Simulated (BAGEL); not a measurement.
# CH3N (methanimine) at B3LYP/6-31G(d) (density fitting with qzvpp-jkfit, spherical functions)

Aim: the energy change on altering one bond length of CH3N (methanimine) at B3LYP/6-31G* (density fitting with qzvpp-jkfit, spherical functions), from 2 runs. 

The results are computed with BAGEL 1.2.2.

1 further run of the same task is left out (set aside as unsound or not needed). Runs told in other sessions of the task aren't counted.

**Experimental background.**

From NIST CCCBDB, for the gas: dipole moment 2 D.

The results are compared with them further down.

**1. Starting point**

CH3N: 5 atoms, total charge 0, spin state singlet. As SMILES, `C=N`. Geometry: relaxed at PBE0-D4/def2-TZVP.

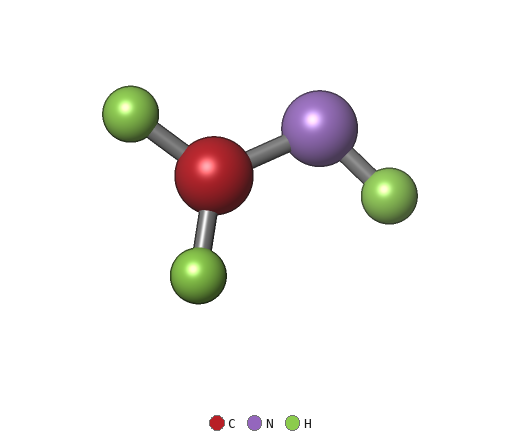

The structure, seen from a chosen angle (carbon red, nitrogen purple, hydrogen green).

**2. A single-point energy at B3LYP/6-31G(d) (density fitting with qzvpp-jkfit, spherical functions)**

The input, job.json:

```json
{ "bagel": [

{
  "title": "molecule",
  "basis": "6-31gs.json",
  "df_basis": "qzvpp-jkfit",
  "angstrom": true,
  "geometry": [
    { "atom": "C", "xyz": [      -0.037200,      -0.386500,       0.038000 ] },
    { "atom": "N", "xyz": [       0.623200,       0.654300,      -0.225900 ] },
    { "atom": "H", "xyz": [      -1.090200,      -0.400600,       0.342700 ] },
    { "atom": "H", "xyz": [       0.457500,      -1.356900,      -0.036200 ] },
    { "atom": "H", "xyz": [       0.046700,       1.489800,      -0.118600 ] }
  ]
},

{
  "title": "ks",
  "xc_func": "b3lyp"
},

{
  "title": "print",
  "file": "orbitals.molden",
  "orbitals": true
}

]}
```

The basis set 6-31G* is read from a file made from the Basis Set Exchange's data (not shown).

Started as:

```console
$ BAGEL_NUM_THREADS=1 BAGEL job.json > job.out
```

Output:

```text
* using 1 threads per process

  ===============================================================
  ===============================================================

  *** Geometry ***

  { "atom" : "C", "xyz" : [     -0.070298,     -0.730379,      0.071810 ] },
  { "atom" : "N", "xyz" : [      1.177677,      1.236448,     -0.426889 ] },
  { "atom" : "H", "xyz" : [     -2.060179,     -0.757024,      0.647609 ] },
  { "atom" : "H", "xyz" : [      0.864550,     -2.564169,     -0.068408 ] },
  { "atom" : "H", "xyz" : [      0.088250,      2.815314,     -0.224122 ] },

  Number of auxiliary basis functions:      206

  Since a DF basis is specified, we compute 2- and 3-index integrals:
    o Being stored without compression. Storage requirement is 0.002 GB

  Number of basis functions:       34
  Number of electrons      :       16

    * METHOD: MOLECULE                             0.03

  *** Kohn-Sham DFT ***

    * Removing 7318 points whose weight is below 1.00e-10
    * Grid points: 67212

  === Nuclear Repulsion ===
    33.0519171854

       - DIIS with orbital gradients will be used.

  === KS iteration (b3lyp / 6-31gs.json) ===
      0        -81.46283353          0.21287846           0.07
      1        -80.66935607          0.20558140           0.06
      2        -80.87120632          0.24682854           0.06
      3        -93.68508496          0.10330553           0.06
      4        -93.99799804          0.08363093           0.06
      5        -94.38820950          0.05176144           0.06
      6        -94.58356850          0.02245120           0.05
      7        -94.62261497          0.00531261           0.06
      8        -94.62472125          0.00056391           0.06
      9        -94.62474244          0.00017432           0.06
     10        -94.62474446          0.00006303           0.06
     11        -94.62474481          0.00001227           0.06
     12        -94.62474482          0.00000097           0.06
     13        -94.62474482          0.00000013           0.06
     14        -94.62474482          0.00000002           0.06
     15        -94.62474482          0.00000000           0.06
    * SCF iteration converged.

    * Permanent dipole moment:
           (    0.722981,     0.118223,    -0.216852) a.u.

    * METHOD: KS                                   1.08

    * METHOD: PRINT                                0.00

  ===============================================================
```

It took 1.2 s on 1 thread of Arm Neoverse V1, shared host.

**3. The distorted shape at the same level**

The input, dft.json:

```json
{ "bagel" : [

{
  "title" : "molecule",
  "basis" : "6-31gs.json",
  "df_basis" : "qzvpp-jkfit",
  "angstrom" : "true",
  "geometry" : [
    { "atom" : "C", "xyz" : [   -0.235299,   -0.698706,    0.117161 ] },
    { "atom" : "N", "xyz" : [    0.623200,    0.654300,   -0.225900 ] },
    { "atom" : "H", "xyz" : [   -1.288299,   -0.712806,    0.421861 ] },
    { "atom" : "H", "xyz" : [    0.259401,   -1.669106,    0.042961 ] },
    { "atom" : "H", "xyz" : [    0.046700,    1.489800,   -0.118600 ] }
  ]
},
{
  "title" : "ks",
  "xc_func" : "b3lyp"
},
{
  "title" : "print",
  "file" : "orbitals.molden",
  "orbitals" : "true"
}

]}
```

The basis set 6-31G* is read from a file made from the Basis Set Exchange's data (not shown).

Started as:

```console
$ BAGEL_NUM_THREADS=1 BAGEL dft.json > dft.out
```

Output:

```text
* using 1 threads per process

  ===============================================================
  ===============================================================

  *** Geometry ***

  { "atom" : "C", "xyz" : [     -0.444651,     -1.320363,      0.221402 ] },
  { "atom" : "N", "xyz" : [      1.177677,      1.236448,     -0.426889 ] },
  { "atom" : "H", "xyz" : [     -2.434532,     -1.347008,      0.797202 ] },
  { "atom" : "H", "xyz" : [      0.490197,     -3.154153,      0.081185 ] },
  { "atom" : "H", "xyz" : [      0.088250,      2.815314,     -0.224122 ] },

  Number of auxiliary basis functions:      206

  Since a DF basis is specified, we compute 2- and 3-index integrals:
    o Being stored without compression. Storage requirement is 0.002 GB

  Number of basis functions:       34
  Number of electrons      :       16

    * METHOD: MOLECULE                             0.03

  *** Kohn-Sham DFT ***

    * Removing 6681 points whose weight is below 1.00e-10
    * Grid points: 67849

  === Nuclear Repulsion ===
    28.1642360056

       - DIIS with orbital gradients will be used.

  === KS iteration (b3lyp / 6-31gs.json) ===
      0        -83.37067918          0.18051076           0.08
      1        -79.82497439          0.19385937           0.06
      2        -76.13247397          0.19698547           0.06
      3        -91.38176175          0.16020435           0.06
      4        -94.02776321          0.06881170           0.06
      5        -94.04496071          0.06799572           0.06
      6        -93.72867403          0.08569121           0.06
      7        -94.48928236          0.02121000           0.06
      8        -94.52599278          0.00849223           0.06
      9        -94.53164320          0.00172339           0.06
     10        -94.53191545          0.00031299           0.06
     11        -94.53192357          0.00007584           0.06
     12        -94.53192404          0.00002352           0.06
     13        -94.53192409          0.00000700           0.06
     14        -94.53192409          0.00000011           0.06
     15        -94.53192409          0.00000006           0.06
     16        -94.53192409          0.00000000           0.06
    * SCF iteration converged.

    * Permanent dipole moment:
           (    0.811773,     0.283820,    -0.254144) a.u.

    * METHOD: KS                                   1.15

    * METHOD: PRINT                                0.00

  ===============================================================
```

It took 1.3 s on 1 thread of Arm Neoverse V1, shared host.

**4. What came out**

At B3LYP/6-31G* (density fitting with qzvpp-jkfit, spherical functions):

| quantity | value |
| --- | --- |
| first shape: total energy | -94.62474 Eh |
| first shape: dipole moment | 1.94 D |
| first shape: HOMO energy | -7.22 eV |
| first shape: LUMO energy | -0.18 eV |
| first shape: HOMO–LUMO gap | 7.04 eV |
| distorted shape: total energy | -94.53192 Eh |
| distorted shape: dipole moment | 2.28 D |
| distorted shape: HOMO energy | -7.29 eV |
| distorted shape: LUMO energy | -2.25 eV |
| distorted shape: HOMO–LUMO gap | 5.04 eV |
| energy change with the C1–N2 bond stretched from 1.261 to 1.639 Å | 2.526 eV |

With the C1–N2 bond stretched from 1.261 to 1.639 Å the energy rises by 2.53 eV (58 kcal/mol). The first shape isn't relaxed at this level, so the change isn't measured from a minimum. The measured dipole moment is 2.00 D (NIST CCCBDB); the computed value is 0.06 D (2.9 %) too low.
